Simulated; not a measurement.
Geometry relaxation, with input and output: Ti (part 1 of 2)

The run: geometry relaxation of Ti (3 atoms in the cell). Method and program: DFT LDA, scalar-relativistic, plane waves, PAW, no spin polarisation.

The structure derives from a Materials Project entry. It belongs to a series of runs on one base structure; here: relaxed at 15 GPa.

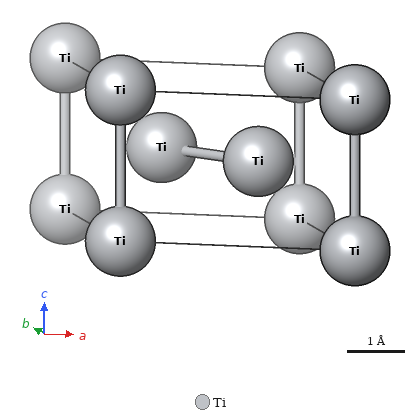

Fig. 1: The structure as given in the input (ball-and-stick view of the cell of the calculation, seen slightly off an axis).

**The input**
```yaml
crystal:
  lattice:
    - [4.3723981663, 0.0, 0.0]
    - [-2.1861990831, 3.7866078874, 0.0]
    - [0.0, 0.0, 2.7186305585]
  atoms:
    - { symbol: Ti, position: [0.0, 0.0, 0.0] }
    - { symbol: Ti, position: [0.3333333333, 0.6666666667, 0.5] }
    - { symbol: Ti, position: [0.6666666667, 0.3333333333, 0.5] }
basis:
  ecutwfc: 420
kpoints:
  mp_grid: { grid: [12, 12, 14] }
hamiltonian:
  xc: lda
scf:
  occupations: { method: fermi_dirac, width: 0.15 }
output:
  forces: true
  stress: true
  eigenvalues: true
  write_density: true
  write_potential: true
  elf: true
  volumetric_format: npy
relax:
  adjacent_minimum: "off"
  f_tol: 0.001
  max_steps: 60
  cell: { stress_tol: 0.02, p_target: 15.0 }
```

Command:
```bash
dft run input.yaml --threads 1 --pin off --max-ram 3072MiB --backend cpu --events-out ev --progress --plain --runs-dir out
```

**Log**
```
band count auto-derived: 23 (N_el = 36.0; filled up to band 18; 22 by the electrons, moments and atoms)
Engine: dft, x86_64-unknown-linux-gnu
Pseudopotentials: kind: paw
Pseudopotential: Ti, paw, valence charge 12, recommended cutoff 420 eV (normal), Ti.paw
Functional definition: SPW92
  exchange = slater_x
  correlation = pw_c
Crystal: 3 atoms, lattice volume = 45.011 Å³
Basis set: ecut = 420 eV, 903 PW (Γ)
Bands: 23, of which v1, the nominal top of the filled ones, is band 18 counted from 1 (17 counted from 0)
Symmetry: 24 space group operations
Space group: P6/mmm (ITA 191), of the structure as read, at distance tolerance 3.6e-5 Å
k-points: 152 of 2016
Non-local potential: Ti, projectors of the file, l = 0: 3, l = 1: 2, l = 2: 3, l = 3: 1
PAW form: soft (Blöchl's): semilocal exchange-correlation on the pseudo side does not see the compensation charge
PAW frozen core: Ti, regenerated for the run's functional, and the local potential with it (the file was generated under x = pbe(κ = 0.804, μ = 0.2195149727645171), c = pbe(β = 0.06672455060314922))
PAW one-centre angular grid: Ti, 590 points (default); XC on 64 Gauss nodes
Initial density: superposition of atomic densities (neutral atoms: chi_scale 0, normalization atom), corrected by the library's trained network
Initial wavefunctions: pseudopotential atomic-orbital guess
Functional: x = slater, c = lda
SCF iter   1: F=—  HF=-7351.038011 eV  |F-HF|=—  |Δ(HF+E_count)|=         —  Δρ=9.63e-3  dr2=3.41e-2  ethr=1.77e-3  ⟨swp⟩=3.8  Hψ=11678  notcnv=0
preconditioner: auto → none  [metal: Δε(μ)=0.036 eV  Ē_g=2.956 eV  σ=0.150 eV  W_gap=0.06  n_scr=8 (ndim 8)  ℏωp=19.2 eV  f_vac=0.000  D(μ)=2.90/eV (n_scr^D=32)  sad-step TF]
SCF iter   2: F=—  HF=-7351.029201 eV  |F-HF|=—  |Δ(HF+E_count)|=   8.81e-3  Δρ=4.95e-3  dr2=1.17e-2  ethr=9.47e-5  ⟨swp⟩=1.0  Hψ=4713  notcnv=0
SCF iter   3: F=—  HF=-7351.025888 eV  |F-HF|=—  |Δ(HF+E_count)|=   3.31e-3  Δρ=8.27e-4  dr2=3.22e-4  ethr=3.26e-5  ⟨swp⟩=2.0  Hψ=4510  notcnv=0
SCF iter   4: F=—  HF=-7351.025840 eV  |F-HF|=—  |Δ(HF+E_count)|=   4.81e-5  Δρ=1.88e-4  dr2=1.95e-5  ethr=8.94e-7  ⟨swp⟩=2.0  Hψ=4486  notcnv=0
SCF iter   5: F=—  HF=-7351.025839 eV  |F-HF|=—  |Δ(HF+E_count)|=   1.41e-6  Δρ=5.02e-5  dr2=1.15e-6  ethr=5.42e-8  ⟨swp⟩=2.1  Hψ=4578  notcnv=0
SCF iter   6: F=-7351.025839 eV  HF=-7351.025839 eV  |F-HF|=3.41e-8  |Δ(HF+E_count)|=   5.69e-8  Δρ=9.52e-6  dr2=5.07e-8  ethr=2.78e-10  ⟨swp⟩=7.7  Hψ=21094  notcnv=0
SCF 1 converged in 6 iterations: F = -7351.025839 eV  dr2 = 5.07e-8
  greatest PAW one-centre occupation: 0.999 electrons in one spin orbital (limit 2), on the Ti atom at site 0 (counted from 0), in its partial waves of l = 0
relax step   1: F+E_penalty+E_count = -7351.02583881 eV  Δ(F+E_penalty+E_count) = +0.000e0 eV  max|allowed force component| = 2.591e-16 eV/Å  Δτ_max = 0.0000 Å  P = +7.984 GPa  Ω = 45.011 Å³  (6 SCF iters, dr2 threshold 1.00e-7 eV, accepted)
Crystal: 3 atoms, lattice volume = 42.047 Å³
Basis set: ecut = 420 eV, 795 PW (Γ)
Initial density: handed on by an earlier stage of this run
Initial wavefunctions: those handed on with the density
iter 1 solved again at ethr=1.82e-5 eV; its pass at ethr=3.10e-3 eV (dr2=6.56e-3 eV) is discarded
SCF iter   1: F=—  HF=-7350.773321 eV  |F-HF|=—  |Δ(HF+E_count)|=         —  Δρ=3.29e-3  dr2=6.60e-3  ethr=1.82e-5  ⟨swp⟩=1.0  Hψ=20998  notcnv=0
preconditioner: auto → none  [metal: Δε(μ)=0.008 eV  Ē_g=3.119 eV  σ=0.150 eV  W_gap=0.01  n_scr=8 (ndim 8)  ℏωp=19.8 eV  f_vac=0.000  D(μ)=2.77/eV (n_scr^D=32)]
SCF iter   2: F=—  HF=-7350.773459 eV  |F-HF|=—  |Δ(HF+E_count)|=   1.38e-4  Δρ=1.38e-3  dr2=9.58e-4  ethr=1.82e-5  ⟨swp⟩=2.0  Hψ=4099  notcnv=0
SCF iter   3: F=—  HF=-7350.773748 eV  |F-HF|=—  |Δ(HF+E_count)|=   2.89e-4  Δρ=1.81e-4  dr2=1.05e-5  ethr=2.66e-6  ⟨swp⟩=2.0  Hψ=4186  notcnv=0
SCF iter   4: F=—  HF=-7350.773755 eV  |F-HF|=—  |Δ(HF+E_count)|=   6.68e-6  Δρ=5.41e-5  dr2=9.38e-7  ethr=2.93e-8  ⟨swp⟩=2.1  Hψ=6690  notcnv=0
iter 5 did not close the SCF: its close was put off for the readings that it lacked (scf_convergence_deferred on its scf_iter line)
SCF iter   5: F=-7350.773755 eV  HF=-7350.773755 eV  |F-HF|=3.63e-9  |Δ(HF+E_count)|=   2.79e-7  Δρ=4.70e-6  dr2=5.57e-9  ethr=2.61e-9  ⟨swp⟩=2.0  Hψ=4454  notcnv=0
SCF iter   6: F=-7350.773755 eV  HF=-7350.773755 eV  |F-HF|=1.31e-10  |Δ(HF+E_count)|=   1.83e-9  Δρ=7.41e-7  dr2=1.15e-10  ethr=1.55e-11  ⟨swp⟩=4.2  Hψ=17603  notcnv=0
the search or the solves at the SCF's close seem to have found levels that the self-consistency loop had missed (the run counts 1). By its estimate they hold 1.54e-11 electrons. The energies and the density leave them out; if the run goes on with those levels, later outputs use occupations computed again with them
SCF 2 converged in 6 iterations: F = -7350.773755 eV  dr2 = 1.15e-10
relax step   2: F+E_penalty+E_count = -7350.77375501 eV  Δ(F+E_penalty+E_count) = +2.521e-1 eV  max|allowed force component| = 1.110e-16 eV/Å  Δτ_max = 0.0000 Å  P = +19.752 GPa  Ω = 42.047 Å³  energy of the carried Pulay correction = +8.413e-4 eV  (6 SCF iters, dr2 threshold 3.00e-7 eV, accepted)
Crystal: 3 atoms, lattice volume = 43.201 Å³
Basis set: ecut = 420 eV, 891 PW (Γ)
iter 1 solved again at ethr=1.75e-6 eV; its pass at ethr=3.10e-3 eV (dr2=6.31e-4 eV) is discarded
SCF iter   1: F=—  HF=-7350.898870 eV  |F-HF|=—  |Δ(HF+E_count)|=         —  Δρ=1.12e-3  dr2=6.27e-4  ethr=1.75e-6  ⟨swp⟩=2.0  Hψ=20290  notcnv=0
preconditioner: auto → none  [metal: Δε(μ)=0.011 eV  Ē_g=3.037 eV  σ=0.150 eV  W_gap=0.02  n_scr=8 (ndim 8)  ℏωp=19.6 eV  f_vac=0.000  D(μ)=2.86/eV (n_scr^D=32)]
SCF iter   2: F=—  HF=-7350.898930 eV  |F-HF|=—  |Δ(HF+E_count)|=   5.99e-5  Δρ=4.69e-4  dr2=8.46e-5  ethr=1.74e-6  ⟨swp⟩=2.0  Hψ=4274  notcnv=0
SCF iter   3: F=—  HF=-7350.898987 eV  |F-HF|=—  |Δ(HF+E_count)|=   5.70e-5  Δρ=6.84e-5  dr2=1.61e-6  ethr=2.35e-7  ⟨swp⟩=2.0  Hψ=4332  notcnv=0
iter 4 did not close the SCF: its close was put off for the readings that it lacked (scf_convergence_deferred on its scf_iter line)
SCF iter   4: F=-7350.898988 eV  HF=-7350.898988 eV  |F-HF|=1.58e-8  |Δ(HF+E_count)|=   1.67e-6  Δρ=1.95e-5  dr2=1.33e-7  ethr=4.49e-9  ⟨swp⟩=2.0  Hψ=6731  notcnv=0
iter 5 did not close the SCF: its close was put off for the readings that it lacked (scf_convergence_deferred on its scf_iter line)
SCF iter   5: F=-7350.898988 eV  HF=-7350.898988 eV  |F-HF|=1.61e-9  |Δ(HF+E_count)|=   2.09e-8  Δρ=2.27e-6  dr2=1.77e-9  ethr=3.70e-10  ⟨swp⟩=2.1  Hψ=4691  notcnv=0
SCF iter   6: F=-7350.898988 eV  HF=-7350.898988 eV  |F-HF|=1.73e-11  |Δ(HF+E_count)|=  8.07e-10  Δρ=2.61e-7  dr2=1.45e-11  ethr=4.92e-12  ⟨swp⟩=3.6  Hψ=17244  notcnv=0
SCF 3 converged in 6 iterations: F = -7350.898988 eV  dr2 = 1.45e-11
relax step   3: F+E_penalty+E_count = -7350.89898831 eV  Δ(F+E_penalty+E_count) = -1.252e-1 eV  max|allowed force component| = 3.084e-16 eV/Å  Δτ_max = 0.0000 Å  P = +14.749 GPa  Ω = 43.201 Å³  energy of the carried Pulay correction = +5.080e-4 eV  (6 SCF iters, dr2 threshold 3.00e-7 eV, accepted)
Crystal: 3 atoms, lattice volume = 43.149 Å³
Basis set: ecut = 420 eV, 867 PW (Γ)
iter 1 solved again at ethr=1.09e-7 eV; its pass at ethr=3.10e-3 eV (dr2=3.91e-5 eV) is discarded
SCF iter   1: F=—  HF=-7350.894240 eV  |F-HF|=—  |Δ(HF+E_count)|=         —  Δρ=2.29e-4  dr2=4.14e-5  ethr=1.09e-7  ⟨swp⟩=2.0  Hψ=19478  notcnv=0
preconditioner: auto → none  [metal: Δε(μ)=0.009 eV  Ē_g=3.044 eV  σ=0.150 eV  W_gap=0.02  n_scr=8 (ndim 8)  ℏωp=19.6 eV  f_vac=0.000  D(μ)=2.83/eV (n_scr^D=32)]
SCF iter   2: F=—  HF=-7350.894236 eV  |F-HF|=—  |Δ(HF+E_count)|=   3.74e-6  Δρ=8.39e-5  dr2=4.93e-6  ethr=1.09e-7  ⟨swp⟩=1.3  Hψ=3556  notcnv=0
iter 3 did not close the SCF: its close was put off for the readings that it lacked (scf_convergence_deferred on its scf_iter line)
SCF iter   3: F=-7350.894236 eV  HF=-7350.894236 eV  |F-HF|=9.05e-8  |Δ(HF+E_count)|=   4.30e-7  Δρ=1.47e-5  dr2=1.17e-7  ethr=1.37e-8  ⟨swp⟩=1.4  Hψ=3595  notcnv=0
iter 4 did not close the SCF: its close was put off for the readings that it lacked (scf_convergence_deferred on its scf_iter line)
SCF iter   4: F=-7350.894236 eV  HF=-7350.894236 eV  |F-HF|=3.07e-9  |Δ(HF+E_count)|=   1.05e-8  Δρ=3.92e-6  dr2=4.78e-9  ethr=3.25e-10  ⟨swp⟩=2.1  Hψ=4394  notcnv=0
iter 5 did not close the SCF: its close was put off for the readings that it lacked (scf_convergence_deferred on its scf_iter line)
SCF iter   5: F=-7350.894236 eV  HF=-7350.894236 eV  |F-HF|=1.43e-10  |Δ(HF+E_count)|=  9.28e-10  Δρ=7.20e-7  dr2=1.91e-10  ethr=1.33e-11  ⟨swp⟩=2.2  Hψ=6326  notcnv=0
SCF iter   6: F=-7350.894236 eV  HF=-7350.894236 eV  |F-HF|=9.09e-13  |Δ(HF+E_count)|=  3.55e-11  Δρ=8.81e-8  dr2=1.50e-12  ethr=1.00e-12  ⟨swp⟩=4.0  Hψ=14243  notcnv=0
SCF 4 converged in 6 iterations: F = -7350.894236 eV  dr2 = 1.50e-12
relax step   4: F+E_penalty+E_count = -7350.89423559 eV  Δ(F+E_penalty+E_count) = +4.753e-3 eV  max|allowed force component| = 1.850e-16 eV/Å  Δτ_max = 0.0000 Å  P = +14.954 GPa  Ω = 43.149 Å³  energy of the carried Pulay correction = +5.234e-4 eV  (6 SCF iters, dr2 threshold 3.00e-7 eV, accepted)
Crystal: 3 atoms, lattice volume = 43.136 Å³
iter 1 solved again at ethr=5.41e-8 eV; its pass at ethr=3.10e-3 eV (dr2=1.95e-5 eV) is discarded
SCF iter   1: F=—  HF=-7350.893078 eV  |F-HF|=—  |Δ(HF+E_count)|=         —  Δρ=1.67e-4  dr2=2.13e-5  ethr=5.41e-8  ⟨swp⟩=2.0  Hψ=19444  notcnv=0
preconditioner: auto → none  [metal: Δε(μ)=0.024 eV  Ē_g=3.045 eV  σ=0.150 eV  W_gap=0.04  n_scr=8 (ndim 8)  ℏωp=19.6 eV  f_vac=0.000  D(μ)=2.83/eV (n_scr^D=32)]
SCF iter   2: F=—  HF=-7350.893076 eV  |F-HF|=—  |Δ(HF+E_count)|=   2.28e-6  Δρ=5.92e-5  dr2=2.42e-6  ethr=5.41e-8  ⟨swp⟩=1.4  Hψ=3564  notcnv=0
SCF iter   3: F=—  HF=-7350.893076 eV  |F-HF|=—  |Δ(HF+E_count)|=   2.81e-7  Δρ=1.08e-5  dr2=6.24e-8  ethr=6.72e-9  ⟨swp⟩=1.4  Hψ=3606  notcnv=0
iter 4 did not close the SCF: its close was put off for the readings that it lacked (scf_convergence_deferred on its scf_iter line)
SCF iter   4: F=-7350.893076 eV  HF=-7350.893076 eV  |F-HF|=4.85e-10  |Δ(HF+E_count)|=   7.83e-9  Δρ=1.86e-6  dr2=9.36e-10  ethr=1.73e-10  ⟨swp⟩=1.8  Hψ=3718  notcnv=0
iter 5 did not close the SCF: its close was put off for the readings that it lacked (scf_convergence_deferred on its scf_iter line)
SCF iter   5: F=-7350.893076 eV  HF=-7350.893076 eV  |F-HF|=5.64e-11  |Δ(HF+E_count)|=  2.57e-10  Δρ=4.18e-7  dr2=6.91e-11  ethr=2.60e-12  ⟨swp⟩=2.3  Hψ=6457  notcnv=0
SCF iter   6: F=-7350.893076 eV  HF=-7350.893076 eV  |F-HF|=0.00e0  |Δ(HF+E_count)|=  2.55e-11  Δρ=7.03e-8  dr2=1.01e-12  ethr=1.00e-12  ⟨swp⟩=4.1  Hψ=14202  notcnv=0
SCF 5 converged in 6 iterations: F = -7350.893076 eV  dr2 = 1.01e-12
relax step   5: F+E_penalty+E_count = -7350.89307566 eV  Δ(F+E_penalty+E_count) = +1.160e-3 eV  max|allowed force component| = 1.727e-16 eV/Å  Δτ_max = 0.0000 Å  P = +15.000 GPa  Ω = 43.136 Å³  energy of the carried Pulay correction = +5.274e-4 eV  (6 SCF iters, accepted)
Initial wavefunctions: pseudopotential atomic-orbital guess (no wavefunctions were taken with the density)
iter 1 solved again at ethr=1.04e-8 eV; its pass at ethr=3.10e-3 eV (dr2=3.73e-6 eV) is discarded
SCF iter   1: F=—  HF=-7350.892679 eV  |F-HF|=—  |Δ(HF+E_count)|=         —  Δρ=3.64e-5  dr2=5.98e-8  ethr=1.04e-8  ⟨swp⟩=3.0  Hψ=21233  notcnv=0
SCF iter   2: F=—  HF=-7350.892679 eV  |F-HF|=—  |Δ(HF+E_count)|=   1.11e-7  Δρ=1.97e-5  dr2=3.34e-8  ethr=1.66e-10  ⟨swp⟩=2.0  Hψ=6281  notcnv=0
SCF iter   3: F=—  HF=-7350.892679 eV  |F-HF|=—  |Δ(HF+E_count)|=   4.87e-8  Δρ=4.08e-6  dr2=6.23e-9  ethr=9.27e-11  ⟨swp⟩=2.0  Hψ=4401  notcnv=0
SCF iter   4: F=—  HF=-7350.892679 eV  |F-HF|=—  |Δ(HF+E_count)|=   2.65e-9  Δρ=3.13e-7  dr2=1.49e-11  ethr=1.73e-11  ⟨swp⟩=2.0  Hψ=5820  notcnv=0
iter 5 did not close the SCF: its close was put off for the readings that it lacked (scf_convergence_deferred on its scf_iter line)
SCF iter   5: F=-7350.892679 eV  HF=-7350.892679 eV  |F-HF|=9.09e-13  |Δ(HF+E_count)|=    0.00e0  Δρ=2.42e-8  dr2=1.38e-13  ethr=1.00e-12  ⟨swp⟩=1.0  Hψ=3496  notcnv=0
iter 6 did not close the SCF: its close was put off for the readings that it lacked (scf_convergence_deferred on its scf_iter line)
SCF iter   6: F=-7350.892679 eV  HF=-7350.892679 eV  |F-HF|=0.00e0  |Δ(HF+E_count)|=    0.00e0  Δρ=7.25e-9  dr2=3.68e-14  ethr=1.00e-12  ⟨swp⟩=1.0  Hψ=3496  notcnv=0
iter 7 did not close the SCF: its close was put off for the readings that it lacked (scf_convergence_deferred on its scf_iter line)
SCF iter   7: F=-7350.892679 eV  HF=-7350.892679 eV  |F-HF|=9.09e-13  |Δ(HF+E_count)|=    0.00e0  Δρ=1.38e-9  dr2=2.74e-16  ethr=1.00e-12  ⟨swp⟩=1.0  Hψ=3496  notcnv=0
iter 8 did not close the SCF: its close was put off for the readings that it lacked (scf_convergence_deferred on its scf_iter line)
SCF iter   8: F=-7350.892679 eV  HF=-7350.892679 eV  |F-HF|=1.82e-12  |Δ(HF+E_count)|=    0.00e0  Δρ=2.20e-10  dr2=1.58e-17  ethr=1.00e-12  ⟨swp⟩=1.0  Hψ=3496  notcnv=0
SCF iter   9: F=-7350.892679 eV  HF=-7350.892679 eV  |F-HF|=1.82e-12  |Δ(HF+E_count)|=    0.00e0  Δρ=5.45e-11  dr2=1.55e-18  ethr=1.00e-12  ⟨swp⟩=1.0  Hψ=7600  notcnv=0
SCF 6 converged in 9 iterations: F = -7350.892679 eV  dr2 = 1.55e-18
relax step   6: F+E_penalty+E_count = -7350.89267873 eV  Δ(F+E_penalty+E_count) = +3.969e-4 eV  max|allowed force component| = 1.480e-16 eV/Å  Δτ_max = 0.0000 Å  P = +14.981 GPa  Ω = 43.136 Å³  stress off target by 1.95e-2 GPa  SCF on the basis re-selected at this cell (its energy is not comparable with the rows above)  (9 SCF iters)
```

Run time: the LDA cell relaxation behind this (3 atoms in its input) took 83 s (wall time) on one thread of AMD EPYC 7R43 (Zen 3), with a peak memory of 0.46 GiB. The host was shared, so the time is rough. The program was a development build.
